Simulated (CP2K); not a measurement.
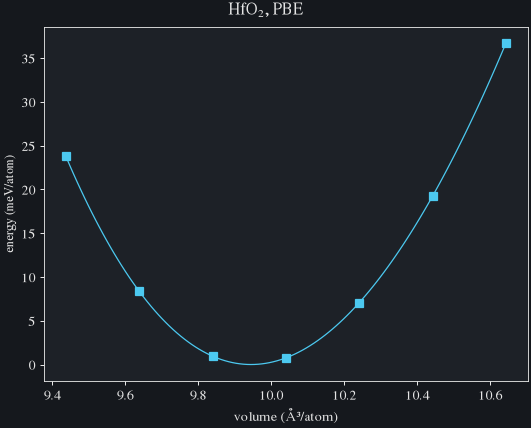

The picture above shows the energy against volume for HfO₂, space group Pnma (No. 62).

Starting cell:
```yaml
crystal:
  lattice:
    - [5.55640, 0.00000, 0.00000]
    - [0.00000, 3.33360, 0.00000]
    - [0.00000, 0.00000, 6.50500]
  atoms:
    - { symbol: Hf, position: [0.74868, 0.75000, 0.60787] }
    - { symbol: Hf, position: [0.25132, 0.25000, 0.39213] }
    - { symbol: Hf, position: [0.24868, 0.75000, 0.89213] }
    - { symbol: Hf, position: [0.75132, 0.25000, 0.10787] }
    - { symbol: O, position: [0.63950, 0.25000, 0.42340] }
    - { symbol: O, position: [0.36050, 0.75000, 0.57660] }
    - { symbol: O, position: [0.13950, 0.25000, 0.07660] }
    - { symbol: O, position: [0.86050, 0.75000, 0.92340] }
    - { symbol: O, position: [0.52079, 0.25000, 0.84145] }
    - { symbol: O, position: [0.47921, 0.75000, 0.15855] }
    - { symbol: O, position: [0.02079, 0.25000, 0.65855] }
    - { symbol: O, position: [0.97921, 0.75000, 0.34145] }
```

How it was computed, with CP2K 2026.2: DFT in Gaussian orbitals with a plane-wave density, no spin polarisation; energies at scaled volumes of the given cell, shape and fractions fixed, counted from the fit's minimum, third-order Birch-Murnaghan fit. Level: PBE.

k mesh 5×8×4; occupations Fermi–Dirac; smearing width 0.05 eV; potentials GTH PBE with UZH TZVP basis; density cutoff 8163 eV; program settings ngrids 4, basis sets Hf TZVP-MOLOPT-PBE-GTH-q12, basis sets O TZVP-MOLOPT-PBE-GTH-q6, cutoff ry 600 Ry, rel cutoff ry 60 Ry.

How stiff is the solid, and where is its volume at rest?

Answer. A third-order Birch–Murnaghan fit gives V0 = 9.95 Å³/atom, B0 = 270 GPa and B′ = 4.1.

Caveats: shape and atomic fractions are frozen while scaling, which makes layered, chain and framework solids too stiff.

Run time: the PBE equation of state behind this (12 atoms in its input) took 4.7 min (wall time) on 8 threads of Intel Xeon Platinum 8488C (Sapphire Rapids). The host was shared with other jobs, which can slow a run.
